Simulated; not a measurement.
# Effective band structure of VAu4, part 2 of 2

Aim: the bands of VAu4 unfolded onto the small cell's zone, to see what the superstructure does to them. Spin–orbit coupling is left out of the bands unless a step names it.

DFT, LDA, plane-wave PAW, default files, scalar-relativistic.

So far: The starting structure; Effective bands.

**2. Effective bands (continued)**

This run's widths, added to any smearing of the DOS itself: Gaussian 0.1 eV, Lorentzian 0.2 eV. Intensity against binding energy, zero at the Fermi level; values in % of the maximum within 13 eV:

```csv
binding energy (eV),21.2 eV,150 eV,1486.7 eV,5414.7 eV,5950 eV
-1,0.927,1.82,0.664,0.652,0.654
0,14.9,56.4,5.29,4.61,4.62
1,14.5,40.2,8.32,8.33,8.42
2,26.5,23.2,25.0,25.5,25.6
3,67.0,37.8,66.1,66.0,66.0
4,86.8,46.8,86.0,86.0,86.0
5,85.2,42.1,85.1,85.1,85.1
6,81.5,42.3,81.5,81.9,82.0
7,24.5,14.7,25.3,26.9,27.2
8,2.98,2.37,3.58,4.49,4.65
9,1.04,0.934,1.33,1.74,1.81
10,0.536,0.335,0.549,0.578,0.583
11,0.358,0.220,0.358,0.368,0.370
```

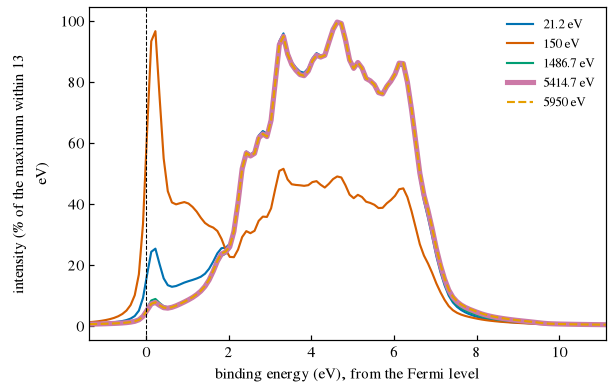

Intensity, plotted against binding energy.

Maxima picked by a test of local sharpness, so broad peaks and shoulders can be missing; peaks within 0.45 eV of a curve's cut are left out. Valence peaks, by row:

```csv
photon energy (eV),binding energy (eV),height (% of the maximum within 13 eV),main shell,its share (%)
21.2,6.15,86.07,Au 5d,97.78
21.2,5.15,86.8,Au 5d,98.38
21.2,4.65,100,Au 5d,98.49
21.2,4.15,89.45,Au 5d,97.67
21.2,3.3,96.89,Au 5d,97.49
21.2,2.8,64.19,Au 5d,97.04
21.2,2.45,57.37,Au 5d,97.42
21.2,0.2,26.07,V 3d,72.81
150,6.2,45.39,Au 5d,78.65
150,5.15,43.12,Au 5d,84.14
150,4.65,49.1,Au 5d,85.23
150,4.1,47.51,Au 5d,77.93
150,3.3,52.14,Au 5d,76.98
150,2.45,31.04,Au 5d,76.52
150,0.95,40.55,V 3d,91.44
150,0.2,100,V 3d,96.64
1487,6.15,86.17,Au 5d,98.5
1487,5.15,86.67,Au 5d,99.37
1487,4.65,100,Au 5d,99.34
1487,4.15,88.81,Au 5d,99.23
1487,3.3,95.97,Au 5d,99.27
1487,2.8,63.34,Au 5d,99.19
1487,2.45,56.86,Au 5d,99.13
1487,0.2,8.98,Au 5d,77.44
5415,6.15,86.8,Au 5d,97.37
5415,5.15,86.64,Au 5d,99
5415,4.65,100,Au 5d,98.92
5415,4.15,88.79,Au 5d,98.83
5415,3.3,95.88,Au 5d,98.95
5415,2.8,63.28,Au 5d,98.87
5415,2.45,56.89,Au 5d,98.66
5415,0.2,7.791,Au 5d,88.89
5950,6.2,86.93,Au 5d,96.97
5950,5.15,86.63,Au 5d,98.91
5950,4.65,100,Au 5d,98.83
5950,4.15,88.8,Au 5d,98.73
5950,3.3,95.88,Au 5d,98.86
5950,2.8,63.28,Au 5d,98.78
5950,2.45,56.91,Au 5d,98.55
5950,0.2,7.82,Au 5d,88.48
```

Shapes are the site's partial DOS without matrix elements, which overweights lines from ligand s bands. Table of intensity by emission energy less the core level's binding energy, zero at the Fermi level; read off at these points; values in % of the unpolarised maximum:

```csv
emission energy less the core level's binding energy (eV),Au L-beta5,V L-alpha
-11.00,19.6,0.0994
-10.50,22.6,0.116
-10.00,26.3,0.138
-9.50,30.8,0.170
-9.00,36.3,0.229
-8.50,43.0,0.352
-8.00,50.9,0.636
-7.50,59.9,1.45
-7.00,69.5,4.38
-6.50,79.0,8.60
-6.00,87.5,9.71
-5.50,94.2,8.19
-5.00,98.5,8.17
-4.50,100.0,9.33
-4.00,98.6,13.4
-3.50,94.5,13.8
-3.00,88.0,13.1
-2.50,79.8,9.79
-2.00,70.7,17.3
-1.50,61.5,35.1
-1.00,52.8,47.0
-0.50,45.0,64.1
-0.22,41.1,98.9
0.00,38.3,69.2
0.50,32.6,7.43
1.00,27.8,2.50
```

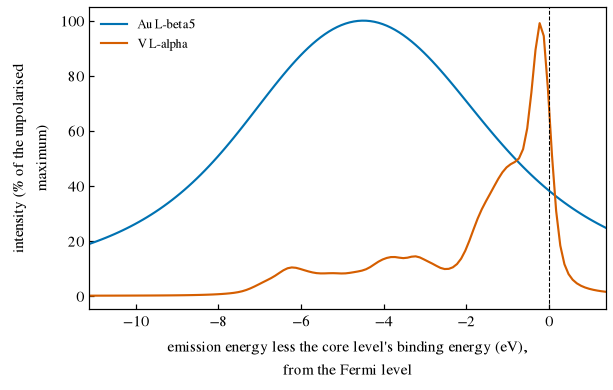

Intensity against emission energy less the core level's binding energy.

Recipe: projected DOS times atomic cross section and asymmetry factor (unpolarised light, 54.7° from the beam), occupied states only, Fermi edge at 20 K, a Lorentzian width of 0.2 eV growing by 0 eV per eV of binding energy, and a resolution of 0.1 eV. Curves are cut 10 eV under the photon energy, above any shell that the free atom's threshold puts out of reach, or at the lower edge of the window: 11.2 eV at 21.2 eV, 11.2 eV at 150 eV, 11.2 eV at 1486.7 eV, 11.2 eV at 5414.7 eV and 11.2 eV at 5950 eV. A star in tables and legends marks shells that hold the states left over by the projection (2.0 % of the filled ones), a stand-in for orbitals that the files don't project on. Matrix elements of the solid and inelastic losses aren't modelled, nor non-dipole terms, which matter above 3 keV.

Share of each shell in the spectrum's area (%), by photon energy:

```csv
shell,21.2 eV,150 eV,1486.7 eV,5414.7 eV,5950 eV
Au 6s,0.3,1.4,1.3,2.8,3.1
Au 5d,93.3,54.5,97.8,96.7,96.5
V 3d,6.2,43.4,0.6,0.1,0.0
```

Cross sections used, in Mb an electron:

```csv
shell,21.2 eV,150 eV,1486.7 eV,5414.7 eV,5950 eV
Au 6s,0.081,0.0060,2.8e-4,3.0e-5,2.6e-5
Au 5d,3.0,0.027,0.0024,1.2e-4,9.5e-5
V 3d,2.0,0.22,1.4e-4,7.1e-7,4.7e-7
```

States with weight above 0.08 nearest the zero at Γ of the zone, within the window kept, -9.0 to 1.7 eV (levels that the program groups as degenerate share a row):

```csv
E (eV),"weight, total",spin
-3.29,0.58,up
-3.29,0.58,down
-2.45,0.27,up
-1.95,0.24,down
-0.75,0.29,up
-0.36,0.24,up
0.05,0.21,up
0.25,0.26,down
1.02,0.23,down
1.11,0.25,down
```

States with weight above 0.08 nearest the zero at X of the zone, within the window kept, -9.0 to 1.7 eV (levels that the program groups as degenerate share a row):

```csv
E (eV),"weight, total",spin
-0.49,0.57,up
-0.34,0.09,up
-0.21,0.47,up
0.19,0.41,up
0.33,0.19,up
0.45,0.45,down
0.73,0.41,down
0.86,0.99,up
0.87,0.23,down
0.98,0.88,down
```

At this lattice the functional leaves a pressure of -11.1 GPa, which narrows the bands against the functional's own equilibrium. At the Fermi level the DOS is 4.50 states/eV a cell, and on the broadened curves V 3d holds 77 % of the total there.

**3. Results**

```json
{"least gap of the main run, on its meshes and path": "under 0.05 eV or none", "weight of the stored levels near the edges (6 eV each way at most) held by levels of under half a state": "73 %, in 30.1 levels a point", "strongest listed peak within 13 eV of the zero, at 1486.7 eV": "4.7 eV binding, mostly Au 5d", "strongest listed peak within 13 eV of the zero, at 21.2 eV": "4.7 eV binding, mostly Au 5d", "Au 5d centre of the filled part": "-4.43 eV (9.7 states an atom)"}
```

In VAu4, 4 % of the unfolded weight of the stored levels near the edges (6 eV each way at most) lies in levels of weight 0.8 or more, which follow one band of the small cell, and 73 % in levels under 0.5 (counting the strongest levels, 40 or so a point); close or degenerate levels can share a band's weight without a visible splitting, and the cell has no clear gap on its mesh. At 21.2 eV the valence spectrum has its highest listed peaks within 10.8 eV at 3.3 eV (Au 5d), 4.2 eV (Au 5d), 4.7 eV (Au 5d), 5.2 eV (Au 5d) and 6.2 eV (Au 5d). At 1486.7 eV the valence spectrum has its highest listed peaks within 10.8 eV at 3.3 eV (Au 5d), 4.2 eV (Au 5d), 4.7 eV (Au 5d), 5.2 eV (Au 5d) and 6.2 eV (Au 5d). The shell named is the one with most of the intensity, cross sections included, not always the one with most states there. The state is magnetic, reached from one typed start; no other magnetic start was tried. The structure comes from a computed Materials Project entry, not from a measurement. Spin–orbit coupling is left out, which matters for the heavy atoms here. The small cell is a construct: the lattice that results if the sites told apart by the superstructure are taken as alike. No such crystal need exist. Point labels of the unfolded spectra are those of the small cell's ideal zone; band tables of other cells use their own zones, and a strained cell shifts the points a little. In an ordered cell, fractional weights come from the new period, which folds the small cell's bands onto each other and mixes them.

The run (SCF, states at listed k-points, bands and DOS, LDA, spin-polarised, VAu4, 5 atoms, k-mesh 10×10×10, cutoff 420 eV, dense mesh 14×14×14) took 56 s on 4 threads of Intel Xeon Platinum 8488C (Sapphire Rapids), shared host.

[Logs are printed without paths, hosts, clocks, repeated set-up lines and the standing remarks that a program may print on its own settings, such as how far it seeks lower states.]

[Hosts, paths, dates, database ids (printed as entryN), source tags and the programs' standing remarks are cut or masked in the printed files.]

[Maps of the electrostatic potential energy from the program leave out the sawtooth potential of an applied field or a dipole correction, so their vacuum need not be flat; work functions include it.]
